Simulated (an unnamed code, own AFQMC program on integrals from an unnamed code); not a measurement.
**N2 (triplet): quantum Monte Carlo beside coupled cluster, cc-pVQZ**

How near does AFQMC come to the top of the ladder for N2 (triplet)?

Computed with the unnamed code, Gaussian basis, and an in-house AFQMC program on its integrals; all values are calculated. Level: cc-pVQZ, frozen cores.

The runs, in order: PBE (unrestricted); r2SCAN (unrestricted); CCSD(T) on UHF; PBE0 (unrestricted); B3LYP (unrestricted); CCSD(T) on UHF; wB97M-V (unrestricted); B2PLYP (unrestricted); CCSD(T) on UHF; Phaseless AFQMC, CISD trial on UHF; Phaseless AFQMC, single-determinant trial on UHF; Free-projection AFQMC, CISD trial on UHF.

## (1) What is computed

The geometry is a PBE0/def2-TZVP stationary point (not a proven minimum) of the parent state, kept for this charge and spin.

2 atoms, charge 0, spin multiplicity 3.

Atoms are counted from 1 here; the program's logs count them from 0.

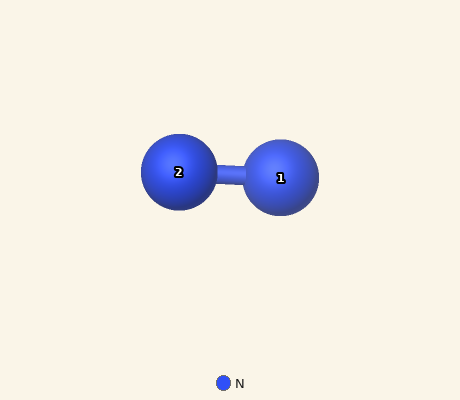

The structure; nitrogen blue; atoms are numbered from 1 in the order of the file.

## (2) PBE (unrestricted)

in.yaml reads:

```yaml
crystal:
  periodic: [false, false, false]
  atoms:
    - {symbol: N, position_ang: [0.000000, 0.000000, 0.000000]}
    - {symbol: N, position_ang: [0.000000, 0.000000, 1.089486]}
basis:
  gaussian: {orbitals: cc-pVQZ}
magnetization: {spin_polarized: true, initial_magnetization: 2}
hamiltonian: {xc: {name: PBE}}
output: {orbitals: {seedname: orbitals}}
```

Launch:

```sh
dft run in.yaml --threads 1 --pin off --events-out ev --progress --plain --max-ram 8192MiB --backend cpu
```

What it wrote:

```text
Functional definition: PBE
  name "PBE"
  cite "Perdew, Burke & Ernzerhof, Phys. Rev. Lett. 77, 3865 (1996) doi:10.1103/PhysRevLett.77.3865"
  parent pbe
  parameter kappa = 0.804
  parameter beta = 0.06672455060314922
  exchange = pbe_x(kappa = kappa, mu = beta*pi^2/3)
  correlation = pbe_c(beta = beta)
372 factors; their error is unknown
mean field evaluation 1: about -2968.5539 eV, gradient 2.5e1 eV
mean field evaluation 2: about -2968.1415 eV, gradient 2.6e1 eV
mean field evaluation 4: about -2970.7921 eV, gradient 1.2e-1 eV
mean field evaluation 8: about -2970.7858 eV, gradient 6.1e-3 eV
mean field evaluation 16: about -2969.7228 eV, gradient 1.0e1 eV
mean field evaluation 32: about -2970.1100 eV, gradient 4.2e-6 eV
mean field -2970.78576193 eV, -109.1743630801 hartree, gradient 5.8e-6 eV, S^2 2.003455; 6 other end points of the search recorded, 0 dependent functions left out
reference -2970.78578073 eV, -109.1743637709 hartree; 8, 6 occupied and 102, 104 virtual orbitals, 372 factors
Total energy: -2970.78578073 eV, -109.1743637709 hartree
```

Wall time 2.3 s (1 thread of AMD EPYC 7R13 (Zen 3), shared host); peak memory 1.6 GiB.

From the report: ⟨S²⟩ of the determinant 2.003 (pure triplet: 2.00).

## (3) r2SCAN (unrestricted)

Changes to in.yaml since step 2:

```diff
@@ -8,3 +8,2 @@
 magnetization: {spin_polarized: true, initial_magnetization: 2}
-hamiltonian: {xc: {name: PBE}}
-output: {orbitals: {seedname: orbitals}}
+hamiltonian: {xc: {name: r2SCAN}}
```

The command is unchanged.

What it wrote:

```text
Functional definition: r2SCAN
  name "r2SCAN"
  cite "Furness, Kaplan, Ning, Perdew & Sun, J. Phys. Chem. Lett. 11, 8208 (2020) doi:10.1021/acs.jpclett.0c02405"
  cite "Furness, Kaplan, Ning, Perdew & Sun, J. Phys. Chem. Lett. 11, 9248 (2020) doi:10.1021/acs.jpclett.0c03077"
  parent r2scan
  parameter k0 = 0.174
  parameter k1 = 0.065
  parameter a1 = 4.9479
  exchange = r2scan_x(k0 = k0, k1 = k1, a1 = a1)
  correlation = r2scan_c
372 factors; their error is unknown
mean field evaluation 1: about -2970.6695 eV, gradient 2.2e1 eV
mean field evaluation 2: about -2971.0979 eV, gradient 1.9e1 eV
mean field evaluation 4: about -2972.3926 eV, gradient 1.0e-1 eV
mean field evaluation 8: about -2972.3878 eV, gradient 3.1e-3 eV
mean field evaluation 16: about -2971.6233 eV, gradient 1.1e1 eV
mean field evaluation 32: about -2972.0866 eV, gradient 1.3e-5 eV
mean field -2972.38775723 eV, -109.2332353216 hartree, gradient 1.9e-5 eV, S^2 2.007139; 7 other end points of the search recorded, 0 dependent functions left out
reference -2972.38776247 eV, -109.2332355141 hartree; 8, 6 occupied and 102, 104 virtual orbitals, 372 factors
Total energy: -2972.38776247 eV, -109.2332355141 hartree
```

It took 5.5 s on 1 thread of AMD EPYC 7R13 (Zen 3), shared host; peak memory 1.6 GiB.

From the report: ⟨S²⟩ of the determinant 2.007 (pure triplet: 2.00).

## (4) CCSD(T) on UHF

Changes to in.yaml since step 3:

```diff
@@ -8,2 +8,2 @@
 magnetization: {spin_polarized: true, initial_magnetization: 2}
-hamiltonian: {xc: {name: r2SCAN}}
+correlation: {method: ccsd_t, electrons: outside_noble_gas, hamiltonian_folder: ham}
```

Launch:

```sh
dft run in.yaml --threads 1 --pin off --events-out ev --progress --plain --max-ram 24576MiB --backend cuda --devices 0, --max-vram 18GiB
```

What it wrote, shortened:

```text
Functional definition: HF
  name "HF"
  cite "Fock, Z. Phys. 61, 126 (1930) doi:10.1007/BF01340294"
  parent pbe
[...]
673 factors; integrals over basis functions are off by at most 7.5e-4 eV
[...]
mean field -2959.19005190 eV, -108.7482285963 hartree, gradient 2.9e-6 eV, S^2 2.013737; 10 other end points of the search recorded, 0 dependent functions left out
determinant -2959.19005190 eV, -108.7482285963 hartree, with singles and doubles -2968.40640627 eV, -109.0869233722 hartree
determinant -2958.03595350 eV, -108.7058162625 hartree, with singles and doubles -2967.39223733 eV, -109.0496533512 hartree
determinant -2957.92463531 eV, -108.7017253942 hartree, with singles and doubles -2968.44319555 eV, -109.0882753533 hartree
determinant -2959.19005190 eV, -108.7482285963 hartree, with singles and doubles -2968.25096437 eV, -109.0812109880 hartree
determinant -2958.03595350 eV, -108.7058162625 hartree, with singles and doubles -2967.23374569 eV, -109.0438288909 hartree
determinant -2957.92463531 eV, -108.7017253942 hartree, with singles and doubles -2968.27113058 eV, -109.0819520826 hartree
determinant -2959.19005190 eV, -108.7482285963 hartree, with singles and doubles -2968.25539735 eV, -109.0813738968 hartree
determinant -2957.92463531 eV, -108.7017253942 hartree, with singles and doubles -2968.27123977 eV, -109.0819560949 hartree
2 core orbitals not correlated: weight in the atoms' cores, before any rotation towards them, 1.000 or more for the frozen orbitals, at most 0.000 for the correlated occupied ones
reference -2957.92463531 eV, -108.7017253942 hartree; 6, 4 occupied and 102, 104 virtual orbitals, 673 factors
second order -10.35235832 eV of doubles, -0.00000000 eV of singles
cycle   1  -10.34660852 eV  change   -4.1e-6 eV  update   1.1e-6
perturbative correction -0.55952548 eV, -0.0205621820 hartree
Total energy: -2968.83076930 eV, -109.1025184261 hartree
```

It took 9.5 s on 1 × NVIDIA H100 80GB HBM3 with 1 thread of AMD EPYC 7R13 (Zen 3), shared host; peak host memory 1.6 GiB.

From the report: ⟨S²⟩ of the determinant 2.025 (pure triplet: 2.00); correlation -10.9061 eV; T1 0.018; largest double amplitude 0.10.

This run also writes the integrals to the folder ham.

## (5) PBE0 (unrestricted)

Changes to in.yaml since step 4:

```diff
@@ -8,2 +8,3 @@
 magnetization: {spin_polarized: true, initial_magnetization: 2}
-correlation: {method: ccsd_t, electrons: outside_noble_gas, hamiltonian_folder: ham}
+hamiltonian: {xc: {name: PBE0}}
+output: {orbitals: {seedname: orbitals}}
```

Launch:

```sh
dft run in.yaml --threads 1 --pin off --events-out ev --progress --plain --max-ram 8192MiB --backend cpu
```

What it wrote:

```text
Functional definition: PBE0
  name "PBE0"
  cite "Adamo & Barone, J. Chem. Phys. 110, 6158 (1999) doi:10.1063/1.478522"
  cite "Perdew, Burke & Ernzerhof, Phys. Rev. Lett. 77, 3865 (1996) doi:10.1103/PhysRevLett.77.3865"
  parent pbe
  parameter a = 0.25
  parameter kappa = 0.804
  parameter beta = 0.06672455060314922
  exchange = (1 - a)*pbe_x(kappa = kappa, mu = beta*pi^2/3) + a*exact_x
  correlation = pbe_c(beta = beta)
372 factors; their error is unknown
mean field evaluation 1: about -2969.3643 eV, gradient 1.8e1 eV
mean field evaluation 2: about -2969.8583 eV, gradient 1.3e1 eV
mean field evaluation 4: about -2970.4831 eV, gradient 4.3e-2 eV
mean field evaluation 8: about -2970.4808 eV, gradient 2.9e-3 eV
mean field evaluation 16: about -2970.4808 eV, gradient 8.8e-5 eV
mean field -2970.48082712 eV, -109.1631569323 hartree, gradient 3.8e-6 eV, S^2 2.006466; 2 other end points of the search recorded, 0 dependent functions left out
reference -2970.48084136 eV, -109.1631574556 hartree; 8, 6 occupied and 102, 104 virtual orbitals, 372 factors
Total energy: -2970.48084136 eV, -109.1631574556 hartree
```

It took 2 s on 1 thread of AMD EPYC 7R13 (Zen 3), shared host; peak memory 1.6 GiB.

From the report: ⟨S²⟩ of the determinant 2.006 (pure triplet: 2.00).

## (6) B3LYP (unrestricted)

Changes to in.yaml since step 5:

```diff
@@ -8,3 +8,2 @@
 magnetization: {spin_polarized: true, initial_magnetization: 2}
-hamiltonian: {xc: {name: PBE0}}
-output: {orbitals: {seedname: orbitals}}
+hamiltonian: {xc: {name: B3LYP}}
```

The command is unchanged.

What it wrote, shortened:

```text
Functional definition: B3LYP
  name "B3LYP"
  cite "Stephens, Devlin, Chabalowski & Frisch, J. Phys. Chem. 98, 11623 (1994) doi:10.1021/j100096a001"
  cite "Becke, Phys. Rev. A 38, 3098 (1988) doi:10.1103/PhysRevA.38.3098"
  cite "Lee, Yang & Parr, Phys. Rev. B 37, 785 (1988) doi:10.1103/PhysRevB.37.785"
  cite "Vosko, Wilk & Nusair, Can. J. Phys. 58, 1200 (1980) doi:10.1139/p80-159"
[...]
372 factors; their error is unknown
[...]
mean field -2973.92555290 eV, -109.2897482700 hartree, gradient 7.9e-6 eV, S^2 2.005892; 2 other end points of the search recorded, 0 dependent functions left out
reference -2973.92569302 eV, -109.2897534194 hartree; 8, 6 occupied and 102, 104 virtual orbitals, 372 factors
Total energy: -2973.92569302 eV, -109.2897534194 hartree
```

It took 2 s on 1 thread of AMD EPYC 7R13 (Zen 3), shared host; peak memory 1.6 GiB.

From the report: ⟨S²⟩ of the determinant 2.006 (pure triplet: 2.00).

## (7) CCSD(T) on UHF

Changes to in.yaml since step 6:

```diff
@@ -6,4 +6,4 @@
 basis:
-  gaussian: {orbitals: cc-pVQZ}
+  gaussian: {orbitals: def2-TZVPP}
 magnetization: {spin_polarized: true, initial_magnetization: 2}
-hamiltonian: {xc: {name: B3LYP}}
+correlation: {method: ccsd_t, electrons: outside_noble_gas}
```

Launch:

```sh
dft run in.yaml --threads 1 --pin off --events-out ev --progress --plain --max-ram 24576MiB --backend cuda --devices 0, --max-vram 18GiB
```

What it wrote, shortened:

```text
Functional definition: HF
  name "HF"
  cite "Fock, Z. Phys. 61, 126 (1930) doi:10.1007/BF01340294"
  parent pbe
[...]
397 factors; integrals over basis functions are off by at most 9.2e-4 eV
[...]
mean field -2959.09922325 eV, -108.7448907048 hartree, gradient 8.2e-7 eV, S^2 2.013171; 12 other end points of the search recorded, 0 dependent functions left out
determinant -2959.09922325 eV, -108.7448907048 hartree, with singles and doubles -2967.61557321 eV, -109.0578607934 hartree
determinant -2957.94233697 eV, -108.7023759182 hartree, with singles and doubles -2966.58091860 eV, -109.0198379379 hartree
determinant -2957.83044471 eV, -108.6982639535 hartree, with singles and doubles -2967.63384816 eV, -109.0585323855 hartree
determinant -2959.09922325 eV, -108.7448907048 hartree, with singles and doubles -2967.56897056 eV, -109.0561481776 hartree
determinant -2957.94233697 eV, -108.7023759182 hartree, with singles and doubles -2966.52676621 eV, -109.0178478741 hartree
determinant -2957.83044471 eV, -108.6982639535 hartree, with singles and doubles -2967.57867906 eV, -109.0565049585 hartree
determinant -2959.09922325 eV, -108.7448907048 hartree, with singles and doubles -2967.57382476 eV, -109.0563265660 hartree
determinant -2957.83044471 eV, -108.6982639535 hartree, with singles and doubles -2967.57888029 eV, -109.0565123535 hartree
2 core orbitals not correlated: weight in the atoms' cores, before any rotation towards them, 1.000 or more for the frozen orbitals, at most 0.000 for the correlated occupied ones
reference -2957.83044471 eV, -108.6982639535 hartree; 6, 4 occupied and 54, 56 virtual orbitals, 397 factors
second order -9.64511959 eV of doubles, -0.00000000 eV of singles
cycle   1  -9.74843533 eV  change    2.5e-7 eV  update   1.0e-6
perturbative correction -0.50465371 eV, -0.0185456817 hartree
Total energy: -2968.08353375 eV, -109.0750580260 hartree
```

Wall time 13 s (1 × NVIDIA H100 80GB HBM3 with 1 thread of AMD EPYC 7R13 (Zen 3), shared host); peak host memory 1.6 GiB.

From the report: ⟨S²⟩ of the determinant 2.024 (pure triplet: 2.00); correlation -10.2531 eV; T1 0.018; largest double amplitude 0.10.

## (8) wB97M-V (unrestricted)

in.yaml reads:

```yaml
crystal:
  periodic: [false, false, false]
  atoms:
    - {symbol: N, position_ang: [0.000000, 0.000000, 0.000000]}
    - {symbol: N, position_ang: [0.000000, 0.000000, 1.089486]}
basis:
  gaussian: {orbitals: cc-pVQZ}
magnetization: {spin_polarized: true, initial_magnetization: 2}
hamiltonian: {xc: {name: wB97M-V}}
output: {orbitals: {seedname: orbitals}}
```

Launch:

```sh
dft run in.yaml --threads 1 --pin off --events-out ev --progress --plain --max-ram 8192MiB --backend cpu
```

What it wrote, shortened:

```text
Functional definition: wB97M-V
  name "wB97M-V"
  cite "Mardirossian & Head-Gordon, J. Chem. Phys. 144, 214110 (2016) doi:10.1063/1.4952647"
  cite "Becke, J. Chem. Phys. 107, 8554 (1997) doi:10.1063/1.475007"
  cite "Vydrov & Van Voorhis, J. Chem. Phys. 133, 244103 (2010) doi:10.1063/1.3521275"
  # Of w^i u^j: cxij and so on, Table III.
[...]
  gx(w, u) = 1 - cx + cx01*u + cx10*w
  gss(w, u) = css00 + css04*u^4 + css10*w + css20*w^2 + css43*w^4*u^3
  gos(w, u) = cos00 + cos10*w + (cos20 + cos21*u)*w^2 + (cos60 + cos61*u)*w^6
[...]
      + integral(e_c_pw_mod_opposite_spin*gos(b97_w_opposite, b97_u_opposite)) + vv10(b, c)
372 factors; their error is unknown
78 factors; integrals over basis functions are off by at most 2.0e-5 eV
[...]
mean field -2972.93677973 eV, -109.2534115262 hartree, gradient 7.8e-6 eV, S^2 2.004845; 5 other end points of the search recorded, 0 dependent functions left out
reference -2972.93679974 eV, -109.2534122617 hartree; 8, 6 occupied and 102, 104 virtual orbitals, 372 factors
Total energy: -2972.93679974 eV, -109.2534122617 hartree
```

Run time: 16 s. Hardware: 1 thread of AMD EPYC 7R13 (Zen 3), shared host; peak memory 1.6 GiB.

From the report: ⟨S²⟩ of the determinant 2.005 (pure triplet: 2.00).

## (9) B2PLYP (unrestricted)

Changes to in.yaml since step 8:

```diff
@@ -8,3 +8,3 @@
 magnetization: {spin_polarized: true, initial_magnetization: 2}
-hamiltonian: {xc: {name: wB97M-V}}
-output: {orbitals: {seedname: orbitals}}
+hamiltonian: {xc: {name: B2PLYP}}
+correlation: {electrons: outside_noble_gas}
```

Launched as before.

What it wrote, shortened:

```text
Functional definition: B2PLYP
  name "B2PLYP"
  cite "Grimme, J. Chem. Phys. 124, 034108 (2006) doi:10.1063/1.2148954"
  cite "Becke, Phys. Rev. A 38, 3098 (1988) doi:10.1103/PhysRevA.38.3098"
  cite "Lee, Yang & Parr, Phys. Rev. B 37, 785 (1988) doi:10.1103/PhysRevB.37.785"
[...]
673 factors; integrals over basis functions are off by at most 7.5e-4 eV
[...]
mean field -2968.90436022 eV, -109.1052228426 hartree, gradient 2.0e-6 eV, S^2 2.007585; 3 other end points of the search recorded, 0 dependent functions left out
2 core orbitals not correlated: weight in the atoms' cores, before any rotation towards them, 1.000 or more for the frozen orbitals, at most 0.000 for the correlated occupied ones
reference -2968.90445936 eV, -109.1052264858 hartree; 6, 4 occupied and 102, 104 virtual orbitals, 673 factors
second order -10.10755628 eV of doubles, -0.00000000 eV of singles
Total energy: -2971.63349956 eV, -109.2055168632 hartree
```

Run time: 4.5 s. Hardware: 1 thread of AMD EPYC 7R13 (Zen 3), shared host; peak memory 1.6 GiB.

From the report: ⟨S²⟩ of the determinant 2.008 (pure triplet: 2.00).

## (10) CCSD(T) on UHF

in.yaml reads:

```yaml
crystal:
  periodic: [false, false, false]
  atoms:
    - {symbol: N, position_ang: [0.000000, 0.000000, 0.000000]}
    - {symbol: N, position_ang: [0.000000, 0.000000, 1.089486]}
basis:
  gaussian: {orbitals: "def2-QZVPP.json"}
magnetization: {spin_polarized: true, initial_magnetization: 2}
correlation: {method: ccsd_t, electrons: outside_noble_gas}
```

Launch:

```sh
dft run in.yaml --threads 1 --pin off --events-out ev --progress --plain --max-ram 24576MiB --backend cuda --devices 0, --max-vram 18GiB
```

What it wrote, shortened:

```text
Functional definition: HF
  name "HF"
  cite "Fock, Z. Phys. 61, 126 (1930) doi:10.1007/BF01340294"
  parent pbe
[...]
718 factors; integrals over basis functions are off by at most 8.8e-4 eV
[...]
mean field -2959.22938599 eV, -108.7496740976 hartree, gradient 1.9e-6 eV, S^2 2.013814; 12 other end points of the search recorded, 0 dependent functions left out
determinant -2959.22938599 eV, -108.7496740976 hartree, with singles and doubles -2968.41399804 eV, -109.0872023649 hartree
determinant -2958.07716107 eV, -108.7073306127 hartree, with singles and doubles -2967.40348219 eV, -109.0500665920 hartree
determinant -2957.96462965 eV, -108.7031951591 hartree, with singles and doubles -2968.44757046 eV, -109.0884361285 hartree
determinant -2959.22938599 eV, -108.7496740976 hartree, with singles and doubles -2968.26398586 eV, -109.0816895186 hartree
determinant -2958.07716107 eV, -108.7073306127 hartree, with singles and doubles -2967.24916962 eV, -109.0443957097 hartree
determinant -2957.96462965 eV, -108.7031951591 hartree, with singles and doubles -2968.28965573 eV, -109.0826328690 hartree
determinant -2959.22938599 eV, -108.7496740976 hartree, with singles and doubles -2968.26916767 eV, -109.0818799468 hartree
determinant -2957.96462965 eV, -108.7031951591 hartree, with singles and doubles -2968.28975955 eV, -109.0826366845 hartree
[...]
2 core orbitals not correlated: weight in the atoms' cores, before any rotation towards them, 1.000 or more for the frozen orbitals, at most 0.000 for the correlated occupied ones
reference -2957.96462965 eV, -108.7031951591 hartree; 6, 4 occupied and 106, 108 virtual orbitals, 718 factors
second order -10.32881347 eV of doubles, -0.00000000 eV of singles
cycle   1  -10.32513384 eV  change   -3.9e-6 eV  update   1.1e-6
perturbative correction -0.55981310 eV, -0.0205727521 hartree
Total energy: -2968.84957659 eV, -109.1032095813 hartree
```

Run time: 11 s. Hardware: 1 × NVIDIA H100 80GB HBM3 with 1 thread of AMD EPYC 7R13 (Zen 3), shared host; peak host memory 1.6 GiB.

From the report: ⟨S²⟩ of the determinant 2.025 (pure triplet: 2.00); correlation -10.8849 eV; T1 0.018; largest double amplitude 0.09.

## (11) Phaseless AFQMC, CISD trial on UHF

It reads the integrals that the CCSD(T) run on this determinant wrote.

Launch:

```sh
afqmc ham --method phaseless --trial cisd --walkers 200 --populations 10 --least-time 60 --time-step 0.005 --steps-per-block 50 --equilibration-blocks 28 --max-blocks 4000 --target-error 0.00019 --factor-cut 1e-05 --start spin_pure --seed 1537 --release-times 0.24,0.51,0.99,1.62,2.4 --release-step 0.03 --release-every 3 --taylor-order 6
```

What it wrote:

```text
orbitals 108  electrons 6 4  factors 673 of 673
reference energy -108.70172539 Eh
CCSD correlation -0.38023083 Eh in 11 cycles, weight of the determinant in the CISD state 0.8838
energy of the start -109.080367 Eh
 block  time / (1/Eh)  mean weight  energy / Eh
     1     0.250  0.9978  -109.081729
     2     0.500  0.9998  -109.092144
     3     0.750  1.0009  -109.090553
     4     1.000  0.9987  -109.094492
     5     1.250  0.9987  -109.099036
     6     1.500  1.0015  -109.097022
     7     1.750  0.9980  -109.094405
     8     2.000  1.0007  -109.098034
     9     2.250  1.0013  -109.098409
    10     2.500  0.9977  -109.099985
    15     3.750  1.0003  -109.103741
    29     7.250  1.0001  -109.099103
    43    10.750  1.0006  -109.094341
    57    14.250  1.0025  -109.097612
    71    17.750  1.0018  -109.111910
    85    21.250  1.0016  -109.096725
    99    24.750  1.0008  -109.096848
   113    28.250  1.0005  -109.110215
   127    31.750  0.9990  -109.097114
   141    35.250  1.0021  -109.108985
   155    38.750  0.9987  -109.091522
   169    42.250  1.0037  -109.100120
   183    45.750  1.0008  -109.098931
   197    49.250  1.0010  -109.096378
   211    52.750  0.9987  -109.105481
   225    56.250  0.9997  -109.096276
   239    59.750  1.0012  -109.096729
   253    63.250  1.0039  -109.105354
   267    66.750  0.9992  -109.103369
   281    70.250  0.9987  -109.104035
   295    73.750  1.0015  -109.094059
   309    77.250  1.0009  -109.096947
   323    80.750  0.9995  -109.096488
   337    84.250  1.0021  -109.101644
   351    87.750  1.0014  -109.096937
   365    91.250  0.9995  -109.104765
   379    94.750  0.9970  -109.100423
   393    98.250  1.0014  -109.101010
   407   101.750  1.0012  -109.096104
   421   105.250  0.9983  -109.101314
   435   108.750  1.0004  -109.109742
   449   112.250  1.0013  -109.095562
   463   115.750  1.0004  -109.098233
   477   119.250  0.9998  -109.105792
   491   122.750  1.0022  -109.107247
   505   126.250  1.0017  -109.095177
   519   129.750  1.0004  -109.096716
   533   133.250  1.0004  -109.109217
   547   136.750  1.0023  -109.114457
   561   140.250  0.9993  -109.100833
   575   143.750  1.0016  -109.098104
   589   147.250  1.0005  -109.098849
error from the spread of 10 populations
released: time / (1/Eh)  energy / Eh  error  mean overlap
  0.24  -109.102524  0.000430  0.9912
  0.51  -109.103130  0.000291  0.9821
  0.99  -109.103757  0.000388  0.9673
  1.62  -109.104394  0.000521  0.9469
  2.40  -109.105203  0.001038  0.9146
energy -109.100899 +/- 0.000471 Eh
```

Energy -2968.7867 ± 0.0128 eV. Caveats: constraint bias not in the error; error above the target.

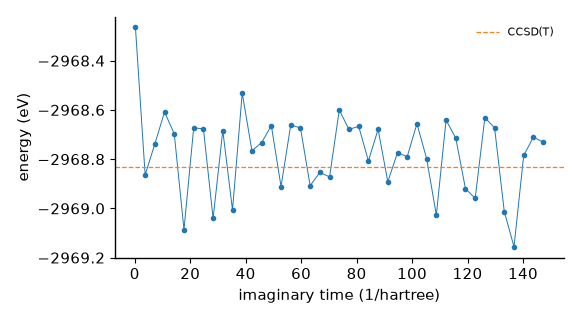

Block energies along the walk.

(Continued in part 2 of 2.)
